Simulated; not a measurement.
# AlH₄+ (singlet): one geometry, many settings at scale of all distances = 1.962

What do other methods and options give for AlH₄+ (singlet) at this geometry, and how long do they take?

The runs use an electronic-structure code, Gaussian basis; the settings change from run to run.

17 further runs of the same task are left out: 6 for a known fault of the program, 10 that didn't finish, 1 set aside as unsound or not needed.

### 1 The geometry

The geometry derives from a PBE0/def2-TZVP stationary point (not a proven minimum). All distances are scaled together.

5 atoms, charge 1, spin multiplicity 1.

Atoms are counted from 1 here; the program's logs count them from 0.

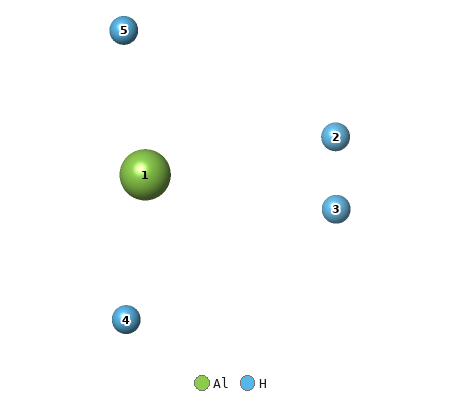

The structure; aluminium green, hydrogen blue; atoms are numbered from 1 in the order of the file.

As a file:

```xyz
5
AlH4
Al    0.0000    0.0000   -0.2327
H     0.0000   -0.7550    3.7718
H     0.0000    0.7550    3.7718
H     0.0000    3.0155   -0.6568
H     0.0000   -3.0155   -0.6568
```

### 2 MRCISD+Q(relaxed)(2,3)/cc-pVDZ

Input file in.yaml:

```yaml
crystal:
  periodic: [false, false, false]
  atoms:
    - {symbol: Al, position_ang: [0.000000, 0.000000, -0.232731]}
    - {symbol: H, position_ang: [0.000000, -0.754962, 3.771809]}
    - {symbol: H, position_ang: [0.000000, 0.754966, 3.771809]}
    - {symbol: H, position_ang: [0.000000, 3.015466, -0.656822]}
    - {symbol: H, position_ang: [0.000000, -3.015467, -0.656819]}
basis:
  gaussian: {orbitals: cc-pVDZ}
total_charge: 1
correlation: {method: fic_mrcisd_q_relaxed, electrons: outside_noble_gas, active_space: {window: {electrons: 2, orbitals: 3}}}
```

Started as:

```bash
> dft run in.yaml --threads 1 --pin off --events-out ev --progress --plain --max-ram 2393MiB
```

The log of the run:

```text
Functional definition: HF
  name "HF"
  cite "Fock, Z. Phys. 61, 126 (1930) doi:10.1007/BF01340294"
  parent pbe
  exchange = exact_x
  correlation = 0
353 factors; integrals over basis functions are off by at most 1.4e-3 eV
mean field evaluation 1: about -6625.4961 eV, gradient 4.0e0 eV
mean field evaluation 2: about -6625.4960 eV, gradient 4.0e0 eV
mean field evaluation 4: about -6625.7903 eV, gradient 8.2e-1 eV
mean field evaluation 8: about -6625.8107 eV, gradient 1.1e-3 eV
mean field -6625.81070332 eV, -243.4940522114 hartree, gradient 2.6e-6 eV, S^2 0.000000; 0 other end points of the search recorded, 0 dependent functions left out; unrestricted orbitals would lower it
reference -6625.81070332 eV, -243.4940522114 hartree; 8, 8 occupied and 30, 30 virtual orbitals, 353 factors
state -6630.60285663 eV, -243.6701605973 hartree
contracted CI cycle   1: correlation -0.00000000 eV, -0.0000000000 hartree, residual 8.45e0 eV
contracted CI cycle   2: correlation -2.25827438 eV, -0.0829900529 hartree, residual 3.10e0 eV
contracted CI cycle   3: correlation -2.50983165 eV, -0.0922346120 hartree, residual 8.52e-1 eV
contracted CI cycle   4: correlation -2.52845066 eV, -0.0929188478 hartree, residual 3.33e-1 eV
contracted CI cycle   5: correlation -2.53192421 eV, -0.0930464985 hartree, residual 1.91e-1 eV
contracted CI cycle   6: correlation -2.53310283 eV, -0.0930898121 hartree, residual 5.95e-2 eV
contracted CI cycle   7: correlation -2.53320438 eV, -0.0930935438 hartree, residual 2.77e-2 eV
contracted CI cycle   8: correlation -2.53322606 eV, -0.0930943407 hartree, residual 1.26e-2 eV
contracted CI cycle   9: correlation -2.53323000 eV, -0.0930944855 hartree, residual 6.32e-3 eV
contracted CI cycle  10: correlation -2.53323122 eV, -0.0930945304 hartree, residual 3.15e-3 eV
contracted CI cycle  11: correlation -2.53323158 eV, -0.0930945434 hartree, residual 2.01e-3 eV
contracted CI cycle  12: correlation -2.53323168 eV, -0.0930945473 hartree, residual 8.86e-4 eV
contracted CI cycle  13: correlation -2.53323170 eV, -0.0930945479 hartree, residual 3.21e-4 eV
state -6630.60285663 eV, -243.6701605973 hartree; corrected -6633.48940599 eV, -243.7762393297 hartree
state -6630.60247286 eV, -243.6701464938 hartree
contracted CI cycle   1: correlation 0.00000000 eV, 0.0000000000 hartree, residual 8.45e0 eV
contracted CI cycle   2: correlation -2.26098827 eV, -0.0830897864 hartree, residual 3.09e0 eV
contracted CI cycle   3: correlation -2.51377484 eV, -0.0923795216 hartree, residual 7.93e-1 eV
contracted CI cycle   4: correlation -2.53037992 eV, -0.0929897468 hartree, residual 2.76e-1 eV
contracted CI cycle   5: correlation -2.53269679 eV, -0.0930748904 hartree, residual 1.38e-1 eV
contracted CI cycle   6: correlation -2.53328589 eV, -0.0930965395 hartree, residual 8.07e-2 eV
contracted CI cycle   7: correlation -2.53348265 eV, -0.0931037702 hartree, residual 2.65e-2 eV
contracted CI cycle   8: correlation -2.53350762 eV, -0.0931046878 hartree, residual 9.55e-3 eV
contracted CI cycle   9: correlation -2.53350983 eV, -0.0931047689 hartree, residual 3.37e-3 eV
contracted CI cycle  10: correlation -2.53351016 eV, -0.0931047813 hartree, residual 1.03e-3 eV
contracted CI cycle  11: correlation -2.53351020 eV, -0.0931047825 hartree, residual 4.52e-4 eV
state -6630.60247286 eV, -243.6701464938 hartree; corrected -6633.48963460 eV, -243.7762477308 hartree
state -6630.60247286 eV, -243.6701464938 hartree; corrected -6633.48963460 eV, -243.7762477308 hartree
WARN: 1 active orbitals are nearly empty or full. The corrections depend on them more than the energy does, and are more stable in an active space without them
WARN: the results are in doubt because another end's mean lies 0.000 eV lower, and its corrected mean 0.000 eV higher
Total energy: -6633.48963460 eV, -243.7762477308 hartree
In doubt: another end's mean lies 0.000 eV lower, and its corrected mean 0.000 eV higher
```

Wall time 1.3 s (1 thread of Arm Neoverse V2, shared host).

From the report: 3 determinants; active occupations 1.07, 0.93, 0.00. Mind the lines of doubt at the end of the log.

### 3 BCCD(T) on UHF/cc-pVDZ

Edit in.yaml of step 2 so:

```diff
@@ -11,2 +11,3 @@
 total_charge: 1
-correlation: {method: fic_mrcisd_q_relaxed, electrons: outside_noble_gas, active_space: {window: {electrons: 2, orbitals: 3}}}
+magnetization: {spin_polarized: true, initial_magnetization: 0}
+correlation: {method: bccd_t, electrons: outside_noble_gas}
```

The command is unchanged.

The log of the run:

```text
Functional definition: HF
  name "HF"
  cite "Fock, Z. Phys. 61, 126 (1930) doi:10.1007/BF01340294"
  parent pbe
  exchange = exact_x
  correlation = 0
353 factors; integrals over basis functions are off by at most 1.4e-3 eV
mean field evaluation 1: about -6625.4961 eV, gradient 2.8e0 eV
mean field evaluation 2: about -6625.4960 eV, gradient 2.8e0 eV
mean field evaluation 4: about -6625.7903 eV, gradient 5.8e-1 eV
mean field evaluation 8: about -6625.8107 eV, gradient 7.9e-4 eV
mean field evaluation 16: about -6625.8278 eV, gradient 8.3e-1 eV
mean field evaluation 32: about -6628.4857 eV, gradient 6.3e0 eV
mean field evaluation 64: about -6630.7671 eV, gradient 4.9e0 eV
mean field evaluation 96: about -6625.8107 eV, gradient 8.5e-7 eV
mean field evaluation 128: about -6624.7872 eV, gradient 1.8e0 eV
mean field evaluation 160: about -6627.4085 eV, gradient 1.4e0 eV
mean field evaluation 192: about -6631.0912 eV, gradient 5.5e-1 eV
mean field evaluation 224: about -6631.1250 eV, gradient 7.2e-3 eV
mean field evaluation 256: about -6631.0874 eV, gradient 1.1e0 eV
mean field evaluation 288: about -6622.0024 eV, gradient 9.5e0 eV
mean field evaluation 320: about -6624.8838 eV, gradient 1.6e-3 eV
mean field evaluation 352: about -6625.6237 eV, gradient 2.2e0 eV
mean field evaluation 384: about -6625.9793 eV, gradient 4.7e0 eV
mean field evaluation 416: about -6627.2464 eV, gradient 8.6e-6 eV
mean field -6631.12590568 eV, -243.6893822950 hartree, gradient 2.3e-6 eV, S^2 1.594874; 23 other end points of the search recorded, 0 dependent functions left out
determinant -6631.12590568 eV, -243.6893822950 hartree, with singles and doubles -6633.17663960 eV, -243.7647453765 hartree
determinant -6631.12504390 eV, -243.6893506255 hartree, with singles and doubles -6633.17975736 eV, -243.7648599524 hartree
determinant -6629.46331242 eV, -243.6282831198 hartree, with singles and doubles -6630.57426632 eV, -243.6691099228 hartree
determinant -6627.85861466 eV, -243.5693115647 hartree, with singles and doubles -6628.78817936 eV, -243.6034724373 hartree
determinant -6627.24642544 eV, -243.5468140260 hartree, with singles and doubles -6629.05264351 eV, -243.6131913158 hartree
determinant -6627.18392904 eV, -243.5445173258 hartree, with singles and doubles -6629.01082812 eV, -243.6116546287 hartree
determinant -6624.88379200 eV, -243.4599888483 hartree, with singles and doubles -6630.45062182 eV, -243.6645660711 hartree
determinant -6631.12590568 eV, -243.6893822950 hartree, with singles and doubles -6633.29427572 eV, -243.7690684244 hartree
determinant -6631.12504390 eV, -243.6893506255 hartree, with singles and doubles -6633.29430348 eV, -243.7690694445 hartree
5 core orbitals not correlated: weight in the atoms' cores, before any rotation towards them, 1.000 or more for the frozen orbitals, at most 0.000 for the correlated occupied ones
reference -6631.12590568 eV, -243.6893822950 hartree; 3, 3 occupied and 30, 30 virtual orbitals, 353 factors
second order -0.95355073 eV of doubles, -0.00000000 eV of singles
cycle   1  -2.54217457 eV  change   -3.7e-1 eV  update   8.7e-2
cycle   2  -2.32311009 eV  change    2.2e-1 eV  update   4.5e-2
cycle   3  -2.15220132 eV  change    1.7e-1 eV  update   2.2e-2
cycle   4  -2.14865839 eV  change    3.5e-3 eV  update   7.3e-3
cycle   5  -2.16669151 eV  change   -1.8e-2 eV  update   5.7e-3
cycle   6  -2.16745996 eV  change   -7.7e-4 eV  update   3.7e-3
cycle   7  -2.16778322 eV  change   -3.2e-4 eV  update   1.7e-3
cycle   8  -2.16777135 eV  change    1.2e-5 eV  update   5.1e-4
cycle   9  -2.16856153 eV  change   -7.9e-4 eV  update   1.4e-4
cycle  10  -2.16851000 eV  change    5.2e-5 eV  update   6.6e-5
cycle  11  -2.16845624 eV  change    5.4e-5 eV  update   5.9e-5
cycle  12  -2.16843508 eV  change    2.1e-5 eV  update   5.8e-5
cycle  13  -2.16845145 eV  change   -1.6e-5 eV  update   5.7e-5
cycle  14  -2.16848387 eV  change   -3.2e-5 eV  update   5.6e-5
cycle  15  -2.16853560 eV  change   -5.2e-5 eV  update   5.6e-5
cycle  16  -2.16860067 eV  change   -6.5e-5 eV  update   5.1e-5
cycle  17  -2.16864477 eV  change   -4.4e-5 eV  update   3.8e-5
cycle  18  -2.16864056 eV  change    4.2e-6 eV  update   1.5e-5
cycle  19  -2.16863910 eV  change    1.5e-6 eV  update   9.8e-6
cycle  20  -2.16863551 eV  change    3.6e-6 eV  update   7.1e-6
cycle  21  -2.16863640 eV  change   -8.9e-7 eV  update   3.8e-6
perturbative correction -0.00425696 eV, -0.0001564405 hartree
Total energy: -6633.29879904 eV, -243.7692346532 hartree
```

Wall time 2.5 s (1 thread of Arm Neoverse V2, shared host).

From the report: ⟨S²⟩ of the determinant 1.595 (pure singlet: 0.00); correlation -2.1729 eV; largest double amplitude 0.25. The determinant is far from a pure spin state, so its energy mixes those of several spin states (harmless only where they are near-degenerate, as at dissociation).

### 4 CCSD(T)/aug-cc-pVDZ

Edit in.yaml of step 3 so:

```diff
@@ -9,5 +9,7 @@
 basis:
-  gaussian: {orbitals: cc-pVDZ}
+  gaussian: {orbitals: aug-cc-pVDZ}
 total_charge: 1
 magnetization: {spin_polarized: true, initial_magnetization: 0}
-correlation: {method: bccd_t, electrons: outside_noble_gas}
+hamiltonian: {xc: {name: r2SCAN}}
+correlation: {method: ccsd_t, electrons: outside_noble_gas, diis_vectors: 12}
+accuracy: high
```

Launched as before.

The log of the run:

```text
Functional definition: r2SCAN
  name "r2SCAN"
  cite "Furness, Kaplan, Ning, Perdew & Sun, J. Phys. Chem. Lett. 11, 8208 (2020) doi:10.1021/acs.jpclett.0c02405"
  cite "Furness, Kaplan, Ning, Perdew & Sun, J. Phys. Chem. Lett. 11, 9248 (2020) doi:10.1021/acs.jpclett.0c03077"
  parent r2scan
  parameter k0 = 0.174
  parameter k1 = 0.065
  parameter a1 = 4.9479
  exchange = r2scan_x(k0 = k0, k1 = k1, a1 = a1)
  correlation = r2scan_c
1258 factors; integrals over basis functions are off by at most 3.8e-9 eV
mean field evaluation 1: about -6642.1637 eV, gradient 4.0e0 eV
mean field evaluation 2: about -6642.1627 eV, gradient 3.9e0 eV
mean field evaluation 4: about -6642.3713 eV, gradient 1.1e0 eV
mean field evaluation 8: about -6642.3966 eV, gradient 1.3e-1 eV
mean field evaluation 16: about -6642.3968 eV, gradient 9.9e-7 eV
mean field evaluation 32: about -6644.1194 eV, gradient 1.2e0 eV
mean field evaluation 64: about -6644.1831 eV, gradient 2.7e-2 eV
mean field evaluation 96: about -6642.3956 eV, gradient 2.1e-1 eV
mean field evaluation 128: about -6644.1929 eV, gradient 1.3e-1 eV
mean field -6644.19602705 eV, -244.1697003961 hartree, gradient 1.4e-8 eV, S^2 1.141366; 10 other end points of the search recorded, 0 dependent functions left out
5 core orbitals not correlated: weight in the atoms' cores, before any rotation towards them, 1.000 or more for the frozen orbitals, at most 0.000 for the correlated occupied ones
reference -6630.64608008 eV, -243.6717490297 hartree; 3, 3 occupied and 55, 55 virtual orbitals, 1258 factors
second order -1.58239990 eV of doubles, -0.18784572 eV of singles
cycle   1  -2.21804568 eV  change   -4.5e-1 eV  update   8.5e-2
cycle   2  -2.55133707 eV  change   -3.3e-1 eV  update   5.2e-2
cycle   3  -2.66595927 eV  change   -1.1e-1 eV  update   3.3e-2
cycle   4  -2.74946184 eV  change   -8.4e-2 eV  update   2.2e-2
cycle   5  -2.78815437 eV  change   -3.9e-2 eV  update   1.2e-2
cycle   6  -2.78361864 eV  change    4.5e-3 eV  update   4.1e-3
cycle   7  -2.78978573 eV  change   -6.2e-3 eV  update   1.6e-3
cycle   8  -2.79060238 eV  change   -8.2e-4 eV  update   6.6e-4
cycle   9  -2.79011189 eV  change    4.9e-4 eV  update   3.8e-4
cycle  10  -2.79024950 eV  change   -1.4e-4 eV  update   3.3e-4
cycle  11  -2.79035608 eV  change   -1.1e-4 eV  update   3.2e-4
cycle  12  -2.79035983 eV  change   -3.8e-6 eV  update   3.2e-4
cycle  13  -2.79055917 eV  change   -2.0e-4 eV  update   3.1e-4
cycle  14  -2.79050875 eV  change    5.0e-5 eV  update   2.7e-4
cycle  15  -2.79059978 eV  change   -9.1e-5 eV  update   2.7e-4
cycle  16  -2.79108783 eV  change   -4.9e-4 eV  update   2.4e-4
cycle  17  -2.79099031 eV  change    9.8e-5 eV  update   3.9e-5
cycle  18  -2.79101302 eV  change   -2.3e-5 eV  update   2.7e-5
cycle  19  -2.79101364 eV  change   -6.3e-7 eV  update   1.7e-5
cycle  20  -2.79100942 eV  change    4.2e-6 eV  update   7.3e-6
cycle  21  -2.79100222 eV  change    7.2e-6 eV  update   4.3e-6
cycle  22  -2.79099914 eV  change    3.1e-6 eV  update   2.6e-6
cycle  23  -2.79100173 eV  change   -2.6e-6 eV  update   1.3e-6
cycle  24  -2.79100389 eV  change   -2.2e-6 eV  update   5.8e-7
cycle  25  -2.79100507 eV  change   -1.2e-6 eV  update   3.2e-7
cycle  26  -2.79100529 eV  change   -2.2e-7 eV  update   1.4e-7
cycle  27  -2.79100534 eV  change   -4.3e-8 eV  update   5.6e-8
cycle  28  -2.79100539 eV  change   -6.0e-8 eV  update   3.0e-8
cycle  29  -2.79100542 eV  change   -2.9e-8 eV  update   1.9e-8
cycle  30  -2.79100543 eV  change   -6.4e-9 eV  update   1.4e-8
cycle  31  -2.79100542 eV  change    7.6e-9 eV  update   1.0e-8
cycle  32  -2.79100541 eV  change    8.0e-9 eV  update   7.0e-9
cycle  33  -2.79100541 eV  change  -2.8e-10 eV  update   3.8e-9
cycle  34  -2.79100541 eV  change   7.9e-10 eV  update   2.8e-9
cycle  35  -2.79100541 eV  change   6.6e-10 eV  update   2.3e-9
cycle  36  -2.79100541 eV  change    2.1e-9 eV  update   1.5e-9
cycle  37  -2.79100541 eV  change   7.0e-10 eV  update  8.4e-10
cycle  38  -2.79100541 eV  change   3.6e-10 eV  update  5.1e-10
cycle  39  -2.79100541 eV  change   4.8e-10 eV  update  3.4e-10
cycle  40  -2.79100541 eV  change   2.8e-10 eV  update  2.0e-10
perturbative correction -0.00848253 eV, -0.0003117271 hartree
Total energy: -6633.44556802 eV, -243.7746283138 hartree
```

Run time: 64 s. Hardware: 1 thread of Arm Neoverse V2, shared host; peak memory 0.35 GiB.

From the report: ⟨S²⟩ of the determinant 1.141 (pure singlet: 0.00); correlation -2.7995 eV; T1 0.071; largest double amplitude 0.10. The determinant is far from a pure spin state, so its energy mixes those of several spin states (harmless only where they are near-degenerate, as at dissociation). The orbitals are Kohn-Sham ones, so correlation energy and T1 don't compare with those on Hartree-Fock orbitals.

### 5 The runs in one table

Where basis and cores are those of an earlier FCI/cc-pVDZ run (-6633.3101 eV), and the state is the same kind, the miss against it is given. † marks a result that the program doubts.

| level | correlated | functions | energy (eV) | from FCI (meV) | time |
| --- | --- | --- | --- | --- | --- |
| MRCISD+Q(relaxed)(2,3)/cc-pVDZ † | outside noble gas | 38 | -6633.4896 | -179.6 | 1.3 s |
| BCCD(T) on UHF/cc-pVDZ | outside noble gas | 38 | -6633.2988 | 11.3 | 2.5 s |
| CCSD(T)/aug-cc-pVDZ (on r2SCAN orbitals) | outside noble gas | 63 | -6633.4456 |  | 64 s |

### 6 Results

```
quantity                                           value
    runs                                               3
quickest         MRCISD+Q(relaxed)(2,3)/cc-pVDZ †, 1.3 s
 slowest  CCSD(T)/aug-cc-pVDZ (on r2SCAN orbitals), 64 s
```

**Reading.** Total energies in different bases, with other cores or another treatment of relativity can't be set against each other. CCSD(T)/aug-cc-pVDZ (on r2SCAN orbitals) took 49 times as long as MRCISD+Q(relaxed)(2,3)/cc-pVDZ †; the jobs differ in more than the method. Among the correlated runs with a miss given, it spans -180 to +11 meV.
